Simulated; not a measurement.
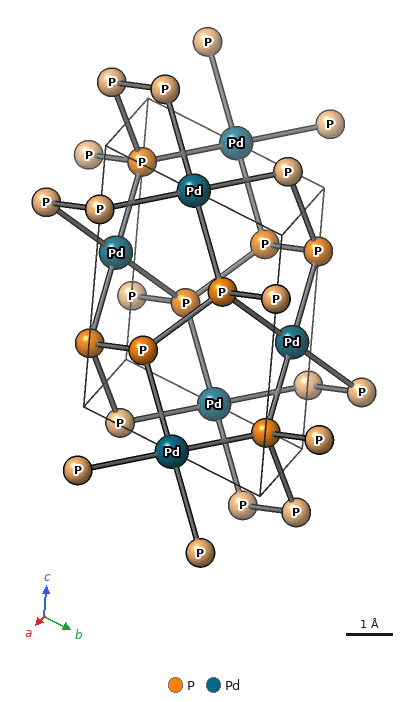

Figure 1. The input geometry (ball-and-stick view of the cell of the calculation, seen slightly off an axis; neighbours outside the cell are drawn fainter). An atom can appear more than once, as a periodic image.

PdP2: single-point calculation

System: PdP2 (C2/c, 6 atoms in the cell).
Method: DFT PBE, scalar-relativistic, plane waves, PAW, no spin polarisation.

The structure derives from a Materials Project entry. Figures and captions count atoms from 1; the log counts them from 0 in places.

## The input
```yaml
crystal:
  lattice:
    - [3.4450078351, -2.9287279151, 0.0]
    - [3.4450078351, 2.9287279151, 0.0]
    - [-3.0907688768, 0.0, 5.0035182081]
  atoms:
    - { symbol: P, position: [0.06130202, 0.31039852, 0.33398822] }
    - { symbol: P, position: [0.68960148, 0.93869798, 0.16601178] }
    - { symbol: P, position: [0.31039852, 0.06130202, 0.83398822] }
    - { symbol: P, position: [0.93869798, 0.68960148, 0.66601178] }
    - { symbol: Pd, position: [0.5, 0.0, 0.5] }
    - { symbol: Pd, position: [0.0, 0.5, 0.0] }
basis:
  ecutwfc: 420
  ecutrho_ratio: 4
kpoints:
  mp_grid: { grid: [6, 6, 6] }
hamiltonian:
  xc: pbe
scf:
  occupations: { method: gaussian, width: 0.05 }
output:
  forces: true
  stress: true
  eigenvalues: true
```

Run as:
```bash
dft run input.yaml --threads 4 --pin off --max-ram 8192MiB --backend cpu --events-out ev --progress --plain --runs-dir out
```

## Log
```
Engine: dft, aarch64-unknown-linux-gnu
Pseudopotentials: kind: paw
Pseudopotential: P, paw, valence charge 5, recommended cutoff 420 eV (normal), P.paw
Pseudopotential: Pd, paw, valence charge 18, recommended cutoff 420 eV (normal), Pd.paw
Functional definition: PBE
  parameter kappa = 0.804
  parameter beta = 0.06672455060314922
  exchange = pbe_x(kappa = kappa, mu = beta*pi^2/3)
  correlation = pbe_c(beta = beta)
Crystal: 6 atoms, lattice volume = 100.966 Å³
Basis set: ecut = 420 eV, 1979 PW (Γ), exchange–correlation on 64×64×80 points (8 copies of the dense FFT grid, shifted against one another)
Bands: 34, of which v1, the nominal top of the filled ones, is band 28 counted from 1 (27 counted from 0)
Symmetry: 4 space group operations
Space group: C2/c (ITA 15), of the structure as read, at distance tolerance 4.7e-5 Å
k-points: 68 of 216
Non-local potential: P, projectors of the file, l = 0: 2, l = 1: 2, l = 2: 2
Non-local potential: Pd, projectors of the file, l = 0: 2, l = 1: 2, l = 2: 2, l = 3: 1
PAW form: soft (Blöchl's): semilocal exchange-correlation on the pseudo side does not see the compensation charge
PAW one-centre angular grid: P, 110 points (default); XC on 64 Gauss nodes
PAW one-centre angular grid: Pd, 590 points (default); XC on 64 Gauss nodes
Initial density: superposition of atomic densities (neutral atoms: chi_scale 0, normalization atom), corrected by the library's trained network
Initial wavefunctions: pseudopotential atomic-orbital guess
Functional: x = pbe(κ = 0.804, μ = 0.2195149727645171), c = pbe(β = 0.06672455060314922)
SCF iter   1: F=—  HF=-16971.182500 eV  |F-HF|=—  |Δ(HF+E_count)|=         —  Δρ=4.29e-3  dr2=6.33e-3  ethr=1.77e-3  ⟨swp⟩=8.2  Hψ=11358  notcnv=0
preconditioner: auto → Resta (q_TF=auto, 2.473 Å⁻¹)  ε∞=9.7  [insulator: Δε(μ)=0.457 eV  Ē_g=7.940 eV  σ=0.050 eV  W_gap=1.00  n_scr=26 (ndim 8)  ℏωp=23.4 eV  f_vac=0.000  D(μ)=0.00/eV (n_scr^D=0)  ε∞_Penn≈9.7]
SCF iter   2: F=—  HF=-16971.179146 eV  |F-HF|=—  |Δ(HF+E_count)|=   3.35e-3  Δρ=2.20e-3  dr2=2.04e-3  ethr=1.13e-5  ⟨swp⟩=3.0  Hψ=4485  notcnv=0  defer=30
SCF iter   3: F=—  HF=-16971.179104 eV  |F-HF|=—  |Δ(HF+E_count)|=   4.17e-5  Δρ=4.39e-4  dr2=2.27e-4  ethr=3.64e-6  ⟨swp⟩=2.4  Hψ=4041  notcnv=0  defer=12
automatic band count: iteration 3 solves 33 bands in place of 34: the levels show a gap, and the empty bands left out lie too high to hold charge; the band table lists the bands solved (type scf.n_extra_bands for more)
SCF iter   4: F=—  HF=-16971.179082 eV  |F-HF|=—  |Δ(HF+E_count)|=   2.18e-5  Δρ=1.52e-4  dr2=3.17e-5  ethr=4.06e-7  ⟨swp⟩=2.2  Hψ=3016  notcnv=0  defer=12
SCF iter   5: F=—  HF=-16971.179092 eV  |F-HF|=—  |Δ(HF+E_count)|=   9.36e-6  Δρ=5.17e-5  dr2=3.40e-6  ethr=5.66e-8  ⟨swp⟩=2.0  Hψ=3378  notcnv=0  defer=12
SCF iter   6: F=—  HF=-16971.179092 eV  |F-HF|=—  |Δ(HF+E_count)|=   3.46e-7  Δρ=1.21e-5  dr2=1.36e-7  ethr=6.07e-9  ⟨swp⟩=2.1  Hψ=3337  notcnv=0  defer=12
SCF iter   7: F=-16971.179092 eV  HF=-16971.179092 eV  |F-HF|=6.00e-9  |Δ(HF+E_count)|=   1.72e-7  Δρ=2.27e-6  dr2=6.31e-9  ethr=1.79e-10  ⟨swp⟩=8.6  Hψ=10288  notcnv=0
SCF 1 converged in 7 iterations: F = -16971.179092 eV  dr2 = 6.31e-9
  greatest PAW one-centre occupation: 0.999 electrons in one spin orbital (limit 2), on the Pd atom at site 5 (counted from 0), in its partial waves of l = 0
```

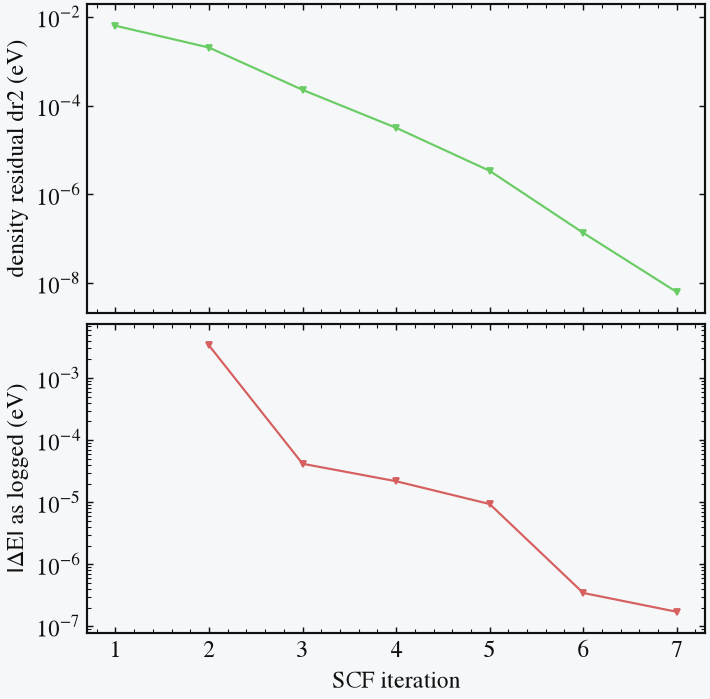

Figure 2. Convergence of the self-consistent field: density residual dr2 and size of the energy change against the SCF iteration. The residual falls at every step.

```
SCF converged after 7 iterations
Free energy (F): -16971.179092 eV
Harris-Foulkes:  -16971.179092 eV  (|F-HF|=6.00e-9)
Internal energy: -16971.179092 eV  (E = F + TS)
E sigma→0 (E₀):  -16971.179092 eV
Fermi energy:    11.695535 eV
--- Per-component energies (eV) ---
  E_band       = -503.836558
  E_kinetic    = 1313.496564
  E_local      = -5891.290423  (includes V_loc(G=0)·N_el)
  E_nonlocal   = 564.476978
  E_hartree    = 2433.935094
  E_xc         = -586.878009
  E_vxc        = -671.190547  (∫ρ·V_xc dr)
  E_paw        = -9776.308858  (= ΣΔE_a)
  E_vpaw       = -687.201713  (= ΣTr[D̂ρ^β])
  E_aug_tail   = 0.000433  (compensation charges beyond the density's cutoff)
  E_ewald      = -5028.610870
  E_smearing   = -0.000000  (= −TS)
  E_closure    = 0.000000  (closes the sum)
  Σ components = -16971.179092   (vs F -16971.179092, Δ=0.00e0)
--- Forces (eV/Å), atoms counted from 1 ---
  atom   1  P      0.15145951    -0.08048894    -0.05207970
  atom   2  P     -0.15145951    -0.08048894     0.05207970
  atom   3  P      0.15145951     0.08048894    -0.05207970
  atom   4  P     -0.15145951     0.08048894     0.05207970
  atom   5  Pd     0.00000000     0.00000000     0.00000000
  atom   6  Pd     0.00000000     0.00000000     0.00000000
  max |Σ_I F_I| component: 2.78e-17 eV/Å
--- Stress (GPa, compression-positive) ---
        2.318419       0.000000      -0.323277
        0.000000       2.505187       0.000000
       -0.323278       0.000000       2.214761
  P = ⅓ Tr σ = 2.3461 GPa (23.461 kbar)
--- Band table (eV; the first three rows and the last of 68) ---
  k-point 0: bands = ["-73.4462", "-73.4437", "-39.4018", "-39.3982", "-39.3701", "-39.3682", "-38.7655", "-38.7253", "-3.0090", "0.7504", "0.7708", "4.3099", "4.8267", "5.4942", "6.5909", "6.8026", "7.3078", "7.3245", "7.7316", "7.8738", "8.2185", "8.2629", "8.2642", "8.2703", "8.9788", "9.0315", "10.0206", "11.2973", "12.6061", "13.6712", "13.9756", "15.4587", "15.7139"]
  k-point 1: bands = ["-73.4461", "-73.4439", "-39.4015", "-39.3984", "-39.3700", "-39.3684", "-38.7628", "-38.7281", "-2.8775", "-0.1552", "1.5554", "4.0051", "5.1028", "5.5823", "6.4786", "6.8078", "6.9865", "7.4644", "7.5776", "7.9274", "8.1636", "8.2352", "8.8725", "8.8789", "8.9226", "8.9925", "9.8421", "10.9014", "12.5037", "13.8680", "14.2402", "14.7512", "15.8000"]
  k-point 2: bands = ["-73.4456", "-73.4443", "-39.4008", "-39.3990", "-39.3697", "-39.3687", "-38.7556", "-38.7355", "-2.4906", "-1.0699", "2.2023", "3.4091", "5.7569", "5.7666", "6.1786", "6.4914", "7.0599", "7.2771", "7.8138", "8.0515", "8.3156", "8.5364", "8.7548", "8.8193", "9.2412", "9.4332", "9.9532", "10.3438", "12.6034", "13.6862", "14.1244", "14.5193", "15.1449"]
  k-point 67: bands = ["-73.4450", "-73.4450", "-39.4001", "-39.4001", "-39.3693", "-39.3693", "-38.7457", "-38.7457", "-1.3690", "-1.3690", "2.1176", "2.1176", "4.7712", "4.7712", "6.2551", "6.2551", "7.4144", "7.4144", "7.9480", "7.9480", "8.7561", "8.7561", "8.9967", "8.9967", "9.4682", "9.4682", "9.8382", "9.8382", "13.8722", "13.8722", "15.7426", "15.7426", "16.1364"]
```

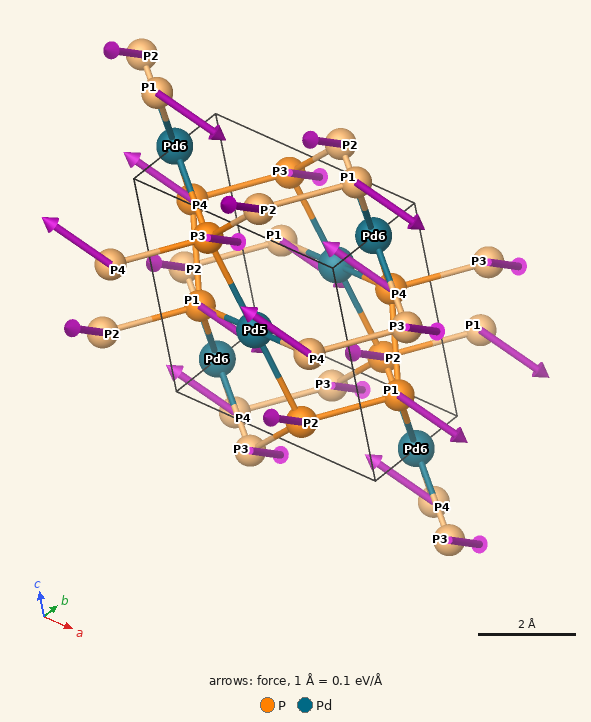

Figure 3. Forces on the atoms as pink arrows (ball-and-stick view of the cell of the calculation, seen slightly off an axis; neighbours outside the cell are drawn fainter; atoms are numbered from 1 in the order of the input). The largest act on all 4 P atoms (0.18 eV/Å). The geometry is not a stationary point of this energy.

## Results in brief

| quantity | value |
| --- | --- |
| outcome | converged |
| space group (tolerance 0.01 Å) | C2/c (15) |
| electrons treated | 56 |
| free energy | −16971.1791 eV |
| Fermi energy | 11.696 eV |
| gap on the k-point mesh | 0.45 eV |
| pressure | 2.35 GPa |
| largest force (length of the vector) | 0.179 eV/Å |
| hardware | 4 threads of Arm Neoverse V1, 24 GiB of memory available, shared host |
| wall time | 3.9 s (CPU time 15 s) |
| peak memory | 0.49 GiB |
